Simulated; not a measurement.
# FePt: relaxing cell and atoms and single point

The task, for FePt: 2 runs in a chain (relaxing cell and atoms and single point).

Method: DFT PBE, scalar-relativistic, plane waves, PAW.

**What was measured.**

The phase is tetragonal, chemically ordered FePt (P4/mmm). All the samples whose order parameter S is quoted here are only partly ordered, with S about 0.6 to 0.7, whereas an ideal cell has S = 1. This matters most for the magnetic anisotropy.

For structure, the best reference is sintered bulk material with S = 0.67: powder X-ray diffraction at room temperature gives a = 3.857 Å and c = 3.735 Å [1]. These refer to the four-atom, fcc-like cell; the standard primitive cell has a smaller by √2 and the same c. Incomplete order makes c slightly larger than in a fully ordered crystal, where it is roughly 3.7 Å. A four-monolayer film on Pt(001), under CoO, has c = 3.61 ± 0.01 Å [2]. Its in-plane lattice is stretched to match Pt, so it tests only a calculation with that constraint.

Compression of the sintered material at room temperature, fitted with a third-order Birch–Murnaghan equation, gives K₀ = 231 ± 7 GPa, K′ = 4.5 ± 0.3 and V₀ = 27.64 ± 0.03 Å³ per formula unit [1]. An earlier experiment, quoted in the same paper, gave 264.1 GPa and 26.74 Å³ [1]. That volume is unusually small, about 4% below the one implied by the ambient lattice constants above, which makes the accompanying K₀ doubtful too.

Moments come from X-ray magnetic circular dichroism sum rules on a 20 nm sputtered film at room temperature. The out-of-plane effective spin moments are 2.28 μB (Fe 3d) and 0.30 μB (Pt 5d) [3]. They include the magnetic dipole term, which a calculation must add to its spin moment before comparing. The orbital moments, out-of-plane and in-plane, are 0.21 and 0.12 μB for Fe, and 0.036 and 0.043 μB for Pt [3]; the in-plane values are corrected for incomplete saturation. The source finds opposite orbital anisotropies on the two elements [3].

The same type of film, with S = 0.7, has a perpendicular anisotropy energy of 4.6 MJ/m³ after subtraction of shape anisotropy [3], or roughly 0.8 meV per formula unit. Full order would raise it.

A 50 nm epitaxial film on MgO has a room-temperature saturation magnetisation of 935 kA/m, quoted from earlier work [4]. This is low for FePt, whose bulk value is roughly 1100 kA/m; the dichroism moments above add up to a similarly low magnetisation. Neither is a good test of a calculation for the ideal crystal.

Sources

[1] "Lattice constants and magnetism of L10-ordered FePt under high pressure" (2022, arXiv:2212.12065)
[2] "Strain driven monoclinic distortion of ultrathin CoO films in CoO/Pt(001) and exchange-coupled CoO/PtFe/Pt(001) systems" (2014, arXiv:1410.6833)
[3] "Magnetic anisotropy of $L1_0$-ordered FePt thin films studied by Fe and Pt $L_{2,3}$-edges x-ray magnetic circular dichroism" (2017, arXiv:1706.08183)
[4] "Deposition and patterning of magnetic atom trap lattices in FePt films with periods down to 200nm" (2018, arXiv:1805.00376)

Compared below:

From “Dynamical properties of ordered Fe-Pt alloys”, 2015, arxiv:1501.05550, for a bulk crystal of FePt at 300 K: lattice constant a 3.852 Å; lattice constant c 3.713 Å.

The results are compared with them further down.

## (1) The structure to begin with

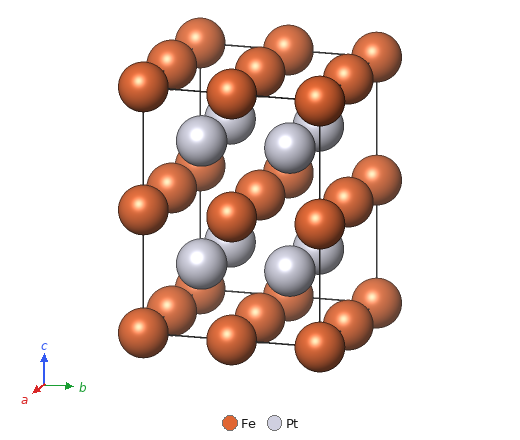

The starting structure, seen slightly off an axis (iron orange, platinum light grey). Atoms on the faces are drawn again on the opposite ones.

Coordinates:

```
Fe Pt
1.0
     5.45462    0.00000    0.00000
     0.00000    5.45462    0.00000
     0.00000    0.00000    7.47000
Fe Pt
8 8
Direct
  0.00000 0.00000 0.00000
  0.00000 0.00000 0.50000
  0.00000 0.50000 0.00000
  0.00000 0.50000 0.50000
  0.50000 0.00000 0.00000
  0.50000 0.00000 0.50000
  0.50000 0.50000 0.00000
  0.50000 0.50000 0.50000
  0.25000 0.25000 0.25000
  0.25000 0.25000 0.75000
  0.25000 0.75000 0.25000
  0.25000 0.75000 0.75000
  0.75000 0.25000 0.25000
  0.75000 0.25000 0.75000
  0.75000 0.75000 0.25000
  0.75000 0.75000 0.75000
```

## (2) Relaxing cell and atoms: FePt

The input, input.yaml:

```yaml
crystal:
  lattice:
    - [5.4546217101, 0.0, 0.0]
    - [0.0, 5.4546217101, 0.0]
    - [0.0, 0.0, 7.47]
  atoms:
    - { symbol: Fe, position: [0.0, 0.0, 0.0], spin: 3.0 }
    - { symbol: Pt, position: [0.25, 0.25, 0.25], spin: 0.4 }
    - { symbol: Fe, position: [0.0, 0.0, 0.5], spin: 3.0 }
    - { symbol: Pt, position: [0.25, 0.25, 0.75], spin: 0.4 }
    - { symbol: Fe, position: [0.0, 0.5, 0.0], spin: 3.0 }
    - { symbol: Pt, position: [0.25, 0.75, 0.25], spin: 0.4 }
    - { symbol: Fe, position: [0.0, 0.5, 0.5], spin: 3.0 }
    - { symbol: Pt, position: [0.25, 0.75, 0.75], spin: 0.4 }
    - { symbol: Fe, position: [0.5, 0.0, 0.0], spin: 3.0 }
    - { symbol: Pt, position: [0.75, 0.25, 0.25], spin: 0.4 }
    - { symbol: Fe, position: [0.5, 0.0, 0.5], spin: 3.0 }
    - { symbol: Pt, position: [0.75, 0.25, 0.75], spin: 0.4 }
    - { symbol: Fe, position: [0.5, 0.5, 0.0], spin: 3.0 }
    - { symbol: Pt, position: [0.75, 0.75, 0.25], spin: 0.4 }
    - { symbol: Fe, position: [0.5, 0.5, 0.5], spin: 3.0 }
    - { symbol: Pt, position: [0.75, 0.75, 0.75], spin: 0.4 }
magnetization:
  spin_polarized: true
scf:
  occupations: { method: gaussian, width: 0.05 }
output:
  forces: true
  stress: true
  eigenvalues: true
  populations: true
hamiltonian:
  xc: pbe
kpoints:
  mp_grid: { grid: [8, 8, 6] }
relax:
  f_tol: 0.02
  max_steps: 40
  cell: { stress_tol: 0.2, fix: [angles] }
```

Launch:

```console
$ dft run input.yaml --threads 8 --pin off --max-ram 16384MiB --backend cpu --events-out ev --progress --plain --runs-dir out
```

What it wrote:

```text
Warning: RAYON_NUM_THREADS=8 ignored (pool sized by the plan → 8); use --threads N
Engine: dft, x86_64-unknown-linux-gnu
Pseudopotentials: kind: paw
Pseudopotential: Fe, paw, valence charge 16, recommended cutoff 420 eV (normal), Fe.paw
Pseudopotential: Pt, paw, valence charge 18, recommended cutoff 420 eV (normal), Pt.paw
Functional definition: PBE
  parameter kappa = 0.804
  parameter beta = 0.06672455060314922
  exchange = pbe_x(kappa = kappa, mu = beta*pi^2/3)
  correlation = pbe_c(beta = beta)
Crystal: 16 atoms, lattice volume = 222.254 Å³
Basis set: ecut = 420 eV, 4317 PW (Γ), exchange–correlation on 80×80×100 points (8 copies of the dense FFT grid, shifted against one another)
Bands: 180, of which v1, the nominal top of the filled ones, is band 136 counted from 1 (135 counted from 0)
Symmetry: 128 space group operations
Space group: P4/mmm (ITA 123), of the structure as read, at distance tolerance 6.1e-5 Å
Magnetic group: BNS 123.339 (UNI 999), of the structure as read, at distance tolerance 6.1e-5 Å
k-points: 60 of 384
Non-local potential: Fe, projectors of the file, l = 0: 3, l = 1: 2, l = 2: 3, l = 3: 1
Non-local potential: Pt, projectors of the file, l = 0: 3, l = 1: 2, l = 2: 2, l = 3: 1
PAW form: soft (Blöchl's): semilocal exchange-correlation on the pseudo side does not see the compensation charge
PAW one-centre angular grid: Fe, 590 points (default); XC on 64 Gauss nodes
PAW one-centre angular grid: Pt, 590 points (default); XC on 64 Gauss nodes
Initial density: superposition of atomic densities (chi_scale 0.1, normalization cell)
Starting moments: Σ|m| = 27.2 μB on 16 of 16 sites
Initial wavefunctions: pseudopotential atomic-orbital guess
Functional: x = pbe(κ = 0.804, μ = 0.2195149727645171), c = pbe(β = 0.06672455060314922)
SCF iter   1: F=—  HF=-136030.424517 eV  |F-HF|=—  |Δ(HF+E_count)|=         —  Δρ=5.65e-2 (↑3.81e-2 ↓5.65e-2)  dr2=1.80e1  dr2_m=1.16e0  M=26.036 μB ∫|m|=26.523 μB  β_m=0.30  ethr=3.10e-3  ⟨swp⟩=4.8  Hψ=66249  notcnv=0  defer=828
Mixer restart at iter 1: flushing history
preconditioner: auto → Kerker (q_TF=auto, 2.822 Å⁻¹)  [metal: Δε(μ)=0.004 eV  Ē_g=8.663 eV  σ=0.050 eV  W_gap=0.04  n_scr=90 (ndim 8)  ℏωp=29.9 eV  f_vac=0.000  D(μ)=12.17/eV (n_scr^D=122)]
spin=Collinear: Kerker preconditioning applied to the charge; magnetization (m = ρ↑ − ρ↓) channel mixes plain (no charge-response kernel on spin).
SCF iter   2: F=—  HF=-136030.215617 eV  |F-HF|=—  |Δ(HF+E_count)|=   2.09e-1  Δρ=3.90e-2 (↑2.98e-2 ↓3.90e-2)  dr2=1.01e1  dr2_m=7.02e-1  M=26.035 μB ∫|m|=26.694 μB  β_m=0.65  ethr=3.10e-3  ⟨swp⟩=2.0  Hψ=27003  notcnv=0  defer=3031
SCF iter   3: F=—  HF=-136031.837402 eV  |F-HF|=—  |Δ(HF+E_count)|=    1.62e0  Δρ=1.32e-2 (↑1.32e-2 ↓1.05e-2)  dr2=5.76e-1  dr2_m=1.70e-2  M=26.002 μB ∫|m|=27.203 μB  β_m=0.59  ethr=3.10e-3  ⟨swp⟩=2.7  Hψ=33400  notcnv=0  defer=3033
SCF iter   4: F=—  HF=-136031.643208 eV  |F-HF|=—  |Δ(HF+E_count)|=   1.94e-1  Δρ=5.91e-3 (↑5.91e-3 ↓4.26e-3)  dr2=2.46e-1  dr2_m=9.57e-3  M=26.061 μB ∫|m|=27.336 μB  β_m=0.70  ethr=2.12e-4  ⟨swp⟩=2.6  Hψ=41429  notcnv=0  defer=3025
SCF iter   5: F=—  HF=-136031.657522 eV  |F-HF|=—  |Δ(HF+E_count)|=         —  Δρ=3.65e-3 (↑2.29e-3 ↓3.65e-3)  dr2=1.69e-2  dr2_m=1.35e-2  M=26.298 μB ∫|m|=27.643 μB  β_m=0.70  ethr=9.05e-5  ⟨swp⟩=2.7  Hψ=34778  notcnv=0  defer=3025
Mixer restart at iter 5: flushing history
SCF iter   6: F=—  HF=-136031.670640 eV  |F-HF|=—  |Δ(HF+E_count)|=   1.31e-2  Δρ=1.74e-3 (↑1.60e-3 ↓1.74e-3)  dr2=3.69e-3  dr2_m=4.87e-3  M=26.331 μB ∫|m|=27.705 μB  β_m=0.85  ethr=6.21e-6  ⟨swp⟩=2.1  Hψ=34172  notcnv=0  defer=3025
SCF iter   7: F=—  HF=-136031.676227 eV  |F-HF|=—  |Δ(HF+E_count)|=   5.59e-3  Δρ=1.49e-3 (↑1.05e-3 ↓1.49e-3)  dr2=1.00e-2  dr2_m=1.61e-4  M=26.351 μB ∫|m|=27.739 μB  β_m=0.69  ethr=1.35e-6  ⟨swp⟩=2.0  Hψ=38393  notcnv=0  defer=3025
SCF iter   8: F=—  HF=-136031.674170 eV  |F-HF|=—  |Δ(HF+E_count)|=   2.06e-3  Δρ=1.81e-4 (↑1.68e-4 ↓1.81e-4)  dr2=2.70e-4  dr2_m=5.32e-6  M=26.359 μB ∫|m|=27.755 μB  β_m=0.83  ethr=1.35e-6  ⟨swp⟩=2.0  Hψ=39077  notcnv=0  defer=3025
SCF iter   9: F=—  HF=-136031.674188 eV  |F-HF|=—  |Δ(HF+E_count)|=   1.73e-5  Δρ=1.30e-4 (↑1.05e-4 ↓1.30e-4)  dr2=8.26e-5  dr2_m=1.17e-6  M=26.354 μB ∫|m|=27.751 μB  β_m=0.91  ethr=9.92e-8  ⟨swp⟩=2.3  Hψ=30219  notcnv=0  defer=3018
SCF iter  10: F=—  HF=-136031.674102 eV  |F-HF|=—  |Δ(HF+E_count)|=   8.52e-5  Δρ=4.80e-5 (↑4.60e-5 ↓4.80e-5)  dr2=1.55e-5  dr2_m=1.85e-7  M=26.354 μB ∫|m|=27.750 μB  β_m=0.96  ethr=3.04e-8  ⟨swp⟩=1.9  Hψ=24719  notcnv=0  defer=3018
SCF iter  11: F=—  HF=-136031.674103 eV  |F-HF|=—  |Δ(HF+E_count)|=   8.30e-7  Δρ=8.78e-6 (↑5.86e-6 ↓8.78e-6)  dr2=5.69e-7  dr2_m=1.62e-8  M=26.354 μB ∫|m|=27.750 μB  β_m=0.98  ethr=5.69e-9  ⟨swp⟩=2.4  Hψ=31871  notcnv=0  defer=3018
SCF iter  12: F=—  HF=-136031.674103 eV  |F-HF|=—  |Δ(HF+E_count)|=   1.49e-7  Δρ=1.71e-6 (↑1.61e-6 ↓1.71e-6)  dr2=3.30e-8  dr2_m=2.28e-10  M=26.354 μB ∫|m|=27.751 μB  β_m=0.97  ethr=2.09e-10  ⟨swp⟩=2.0  Hψ=28949  notcnv=0  defer=3018
iter 13 did not close the SCF: its close was put off until two iterations running show no level that it waits for move by more than its bar (scf_convergence_deferred on its scf_iter line)
SCF iter  13: F=-136031.674103 eV  HF=-136031.674103 eV  |F-HF|=9.58e-9  |Δ(HF+E_count)|=   1.60e-9  Δρ=1.53e-6 (↑5.65e-7 ↓1.53e-6)  dr2=1.16e-8  dr2_m=5.78e-10  M=26.354 μB ∫|m|=27.750 μB  β_m=0.98  ethr=1.21e-11  ⟨swp⟩=7.5  Hψ=93508  notcnv=0
iter 14 did not close the SCF: its close was put off until two iterations running show no level that it waits for move by more than its bar (scf_convergence_deferred on its scf_iter line)
SCF iter  14: F=-136031.674103 eV  HF=-136031.674103 eV  |F-HF|=2.91e-10  |Δ(HF+E_count)|=   1.11e-9  Δρ=2.38e-7 (↑1.20e-7 ↓2.38e-7)  dr2=3.17e-10  dr2_m=2.16e-11  M=26.354 μB ∫|m|=27.750 μB  β_m=0.99  ethr=4.27e-12  ⟨swp⟩=1.2  Hψ=44268  notcnv=0
SCF iter  15: F=-136031.674103 eV  HF=-136031.674103 eV  |F-HF|=8.73e-11  |Δ(HF+E_count)|=  5.82e-11  Δρ=1.41e-7 (↑3.93e-8 ↓1.41e-7)  dr2=9.51e-11  dr2_m=6.45e-12  M=26.354 μB ∫|m|=27.750 μB  ethr=1.00e-12  ⟨swp⟩=1.0  Hψ=43680  notcnv=0
SCF 1 converged in 15 iterations: F = -136031.674103 eV  dr2 = 9.51e-11
relax step   1: F+E_penalty+E_count = -136031.67410304 eV  Δ(F+E_penalty+E_count) = +0.000e0 eV  max|allowed force component| = 6.114e-27 eV/Å  Δτ_max = 0.0000 Å  P = +2.003 GPa  Ω = 222.254 Å³  fix = [alpha, beta, gamma]  (15 SCF iters, dr2 threshold 1.00e-7 eV, accepted)
[... 18 lines left out ...]
relax step   2: F+E_penalty+E_count = -136031.68551180 eV  Δ(F+E_penalty+E_count) = -1.141e-2 eV  max|allowed force component| = 2.155e-26 eV/Å  Δτ_max = 0.0000 Å  P = -1.065 GPa  Ω = 225.573 Å³  energy of the carried Pulay correction = -1.709e-3 eV  fix = [alpha, beta, gamma]  (8 SCF iters, dr2 threshold 1.60e-6 eV, accepted)
[... 27 lines left out ...]
relax step   4: F+E_penalty+E_count = -136031.69118594 eV  Δ(F+E_penalty+E_count) = -1.073e-3 eV  max|allowed force component| = 4.167e-28 eV/Å  Δτ_max = 0.0000 Å  P = -0.008 GPa  Ω = 224.398 Å³  fix = [alpha, beta, gamma]  stress off target by 5.18e-2 GPa on what of the cell is left free  SCF on the basis re-selected at this cell (its energy is not comparable with the rows above)  (8 SCF iters)
[... 1 line left out ...]
an SCF from ferrimagnetic starting moments (-3.02, 0.40, 3.02, 0.40, -3.02, 0.40, 3.02, 0.40, -3.02, 0.40, 3.02, 0.40, -3.02, 0.40, 3.02, 0.40 Bohr magnetons, atom by atom) was not made, so that it is not known whether that order lies lower: the deck asks for what bars it, or types moments that do (magnetization.spin_polarized, in the input reference, names some of the keys), or the run goes by scf.lower_state_search: light, the default, which as a rule tries one only behind a close that has lost an order of both signs, or on which an open d or half-filled 4f shell of a PAW file has lost a moment that was set nearer to Hund's than to what is left; or, under a Hubbard U, one that names an f shell that the input leaves bare beside given moments, or a larger moment for a shell of low spin that is given one. standard, with a start from the atoms, tries one behind each close (in a relaxation, ahead of its steps or at their end). To set out from that order, type those moments (crystal.atoms[].spin; where shells were raised to Hund's moment, beside crystal.symmetry.detect: false) under scf.lower_state_search: light. The bands of the close that named these starting moments, or of the one ahead of a search that led to it (under cold or Methfessel-Paxton smearing those of the Gaussian ahead of it) read a cost of +224.21 meV for the turn to them, carried on from a small turn (+224.21 by the pairs of d shells alone)
SCF converged after 8 iterations
Magnetization: 26.3858 μB (149.1929 up, 122.8071 down)
Absolute magnetization: 27.8291 μB (∫|ρ↑−ρ↓|, with the PAW one-centre terms)
Spin contamination: 0.7323 ħ² per cell (⟨S²⟩ above its minimum at these occupations)
Per-site moments (μB) at R_I (Å): [(2.985811582313887, 1.1121988591485592), (0.3803406200214258, 1.1121988591485592), (2.9858115823138864, 1.1121988591485592), (0.3803406200214251, 1.1121988591485594), (2.985811582313887, 1.1121988591485592), (0.3803406200214258, 1.1121988591485592), (2.9858115823138864, 1.1121988591485592), (0.3803406200214258, 1.1121988591485592), (2.985811582313887, 1.1121988591485592), (0.3803406200214258, 1.1121988591485592), (2.9858115823138864, 1.1121988591485592), (0.3803406200214258, 1.1121988591485592), (2.9858115823138864, 1.1121988591485594), (0.3803406200214258, 1.1121988591485592), (2.9858115823138855, 1.1121988591485594), (0.3803406200214258, 1.1121988591485592)]
Free energy (F): -136031.691186 eV
Harris-Foulkes:  -136031.691186 eV  (|F-HF|=2.33e-10)
Internal energy: -136031.682395 eV  (E = F + TS)
E sigma→0 (E₀):  -136031.686791 eV
Entropy (-TS):   -0.008791 eV (-0.549 meV/atom)
Fermi energy:    20.158146 eV
--- Per-component energies (eV) ---
  E_band       = -3042.080616
  E_kinetic    = 7867.583908
  E_local      = -29516.111288  (includes V_loc(G=0)·N_el)
  E_nonlocal   = 3376.615923
  E_hartree    = 11789.512690
  E_xc         = -3030.019609
  E_vxc        = -3627.087671  (∫ρ·V_xc dr)
  E_paw        = -86577.371640  (= ΣΔE_a)
  E_vpaw       = -4722.114141  (= ΣTr[D̂ρ^β])
  E_aug_tail   = 0.008900  (compensation charges beyond the density's cutoff)
  E_ewald      = -39941.901279
  E_smearing   = -0.008791  (= −TS)
  E_closure    = -0.000000  (closes the sum)
  Σ components = -136031.691186   (vs F -136031.691186, Δ=0.00e0)
--- Forces (eV/Å), atoms counted from 1 ---
  atom   1  Fe     0.00000000    -0.00000000     0.00000000
  atom   2  Pt     0.00000000    -0.00000000     0.00000000
  atom   3  Fe    -0.00000000    -0.00000000    -0.00000000
  atom   4  Pt     0.00000000    -0.00000000    -0.00000000
  atom   5  Fe    -0.00000000    -0.00000000    -0.00000000
  atom   6  Pt     0.00000000    -0.00000000     0.00000000
  atom   7  Fe    -0.00000000    -0.00000000    -0.00000000
  atom   8  Pt     0.00000000     0.00000000    -0.00000000
  atom   9  Fe     0.00000000    -0.00000000     0.00000000
  atom  10  Pt    -0.00000000    -0.00000000     0.00000000
  atom  11  Fe     0.00000000     0.00000000    -0.00000000
  atom  12  Pt     0.00000000    -0.00000000    -0.00000000
  atom  13  Fe     0.00000000    -0.00000000     0.00000000
  atom  14  Pt     0.00000000     0.00000000     0.00000000
  atom  15  Fe     0.00000000     0.00000000     0.00000000
  atom  16  Pt     0.00000000     0.00000000    -0.00000000
  max |Σ_I F_I| component: 1.21e-27 eV/Å
--- Stress (GPa, compression-positive) ---
        0.013452      -0.000000      -0.000000
        0.000000       0.013452      -0.000000
        0.000000      -0.000000      -0.051819
  P = ⅓ Tr σ = -0.0083 GPa (-0.083 kbar)
--- Band table (eV; the first three rows and the last of 120) ---
[... 4 lines left out ...]
--- Relaxed structure (3 steps of the walk, 3 accepted, 1 SCFs on fresh bases) ---
  F+E_penalty+E_count = -136031.69118594 eV   max|allowed force component| = 4.167e-28 eV/Å   (the final SCF, on the basis selected at the relaxed cell)
  cell:  # Å, volume = 224.3985 Å³
    - [5.458320378384845, 3.9485029917641336e-98, -1.6743556025968066e-130]
    - [3.9485029917641336e-98, 5.458320378384845, 2.5626891050117902e-130]
    - [-2.292997941220904e-130, 3.5095536651041416e-130, 7.531853027942664]
  atoms:
    - { symbol: Fe, position: [3.0601608450259457e-37, 7.801255111967551e-37, -1.2588962257802275e-36] }
    - { symbol: Pt, position: [0.25, 0.25, 0.24999999999999997] }
    - { symbol: Fe, position: [2.9265481884121363e-36, 5.732413977302123e-37, 0.49999999999999994] }
    - { symbol: Pt, position: [0.25, 0.25, 0.75] }
    - { symbol: Fe, position: [1.6162821364573654e-36, 0.5, -1.2588962257802275e-36] }
    - { symbol: Pt, position: [0.25, 0.7500000000000001, 0.24999999999999997] }
    - { symbol: Fe, position: [-1.4869795655407763e-36, 0.5, 0.49999999999999994] }
    - { symbol: Pt, position: [0.25, 0.7500000000000001, 0.75] }
    - { symbol: Fe, position: [0.5, 7.45644825618998e-37, 3.5249094321846372e-37] }
    - { symbol: Pt, position: [0.7500000000000001, 0.25, 0.24999999999999997] }
    - { symbol: Fe, position: [0.5, 1.021490310241055e-36, 0.49999999999999994] }
    - { symbol: Pt, position: [0.7500000000000001, 0.25, 0.75] }
    - { symbol: Fe, position: [0.5, 0.5, 2.2106217724700796e-35] }
    - { symbol: Pt, position: [0.7500000000000001, 0.7500000000000001, 0.24999999999999997] }
    - { symbol: Fe, position: [0.5, 0.5, 0.49999999999999994] }
    - { symbol: Pt, position: [0.7500000000000001, 0.7500000000000001, 0.75] }
--- Löwdin populations: 16 sites ---
  site symbol       q [e]    m [muB]
     0     Fe     15.5798     2.9780
     1     Pt     18.0347     0.4128
     2     Fe     15.5798     2.9780
     3     Pt     18.0347     0.4128
     4     Fe     15.5798     2.9780
     5     Pt     18.0347     0.4128
     6     Fe     15.5798     2.9780
     7     Pt     18.0347     0.4128
     8     Fe     15.5798     2.9780
     9     Pt     18.0347     0.4128
    10     Fe     15.5798     2.9780
    11     Pt     18.0347     0.4128
    12     Fe     15.5798     2.9780
    13     Pt     18.0347     0.4128
    14     Fe     15.5798     2.9780
    15     Pt     18.0347     0.4128
  spilling = 0.011338 (of n_electrons = 272.000000)
```

Wall time 4.1 min (8 threads of AMD EPYC 7R43 (Zen 3), shared host); peak memory 4.1 GiB.

Relaxation path:

```csv
step,E - E(step 1) (eV/cell),largest force component (eV/Å),pressure (GPa),volume (Å³)
1,0.0000,0.0000,2.00,222.25
2,-0.0114,0.0000,-1.07,225.57
3,-0.0160,0.0000,-0.01,224.40
4,-0.0171,0.0000,-0.01,224.40
```

Step 1 is the start. Step 4 repeats the geometry before it on a plane-wave basis chosen anew for that cell, so its energy need not be comparable with the rows above.

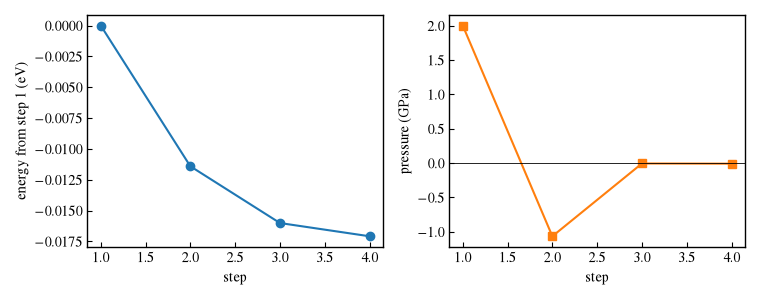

Energy and pressure along the relaxation.

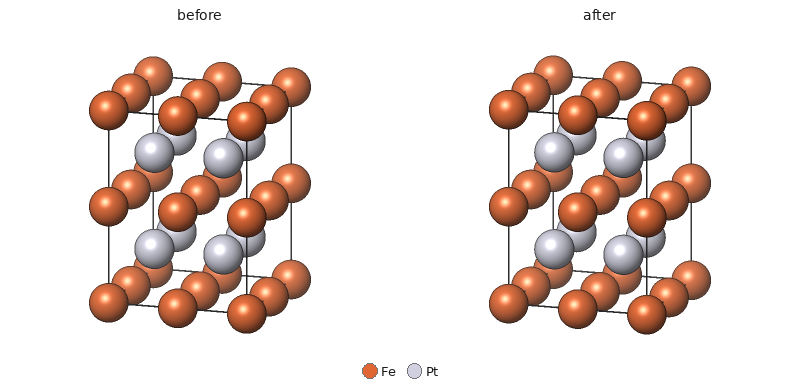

Before and after, at one scale. The change is too small to see at this scale.

|  | before | after | change |
| --- | --- | --- | --- |
| a (Å) | 5.455 | 5.458 | +0.1 % |
| b (Å) | 5.455 | 5.458 | +0.1 % |
| c (Å) | 7.470 | 7.532 | +0.8 % |
| volume (Å³/atom) | 13.89 | 14.02 | +1.0 % |
| shortest distance (Å) | 2.685 | 2.696 | +0.4 % |
| space group (0.01 Å) | P4/mmm | P4/mmm | same |

Forces and stress were held to the start's 128 operations: a distortion of lower symmetry was not tested.

By site:

| atom | moment in the atom's sphere (μB) | Löwdin electrons |
| --- | --- | --- |
| Fe1 | 2.99 | 15.58 |
| Pt2 | 0.38 | 18.03 |
| Fe3 | 2.99 | 15.58 |
| Pt4 | 0.38 | 18.03 |
| Fe5 | 2.99 | 15.58 |
| Pt6 | 0.38 | 18.03 |
| Fe7 | 2.99 | 15.58 |
| Pt8 | 0.38 | 18.03 |
| Fe9 | 2.99 | 15.58 |
| Pt10 | 0.38 | 18.03 |
| Fe11 | 2.99 | 15.58 |
| Pt12 | 0.38 | 18.03 |
| Fe13 | 2.99 | 15.58 |
| Pt14 | 0.38 | 18.03 |
| Fe15 | 2.99 | 15.58 |
| Pt16 | 0.38 | 18.03 |

The Löwdin counts miss 3.08 of the 272 electrons, which the atomic orbitals do not span, so they are no charges.

(Continued in part 2 of 2.)
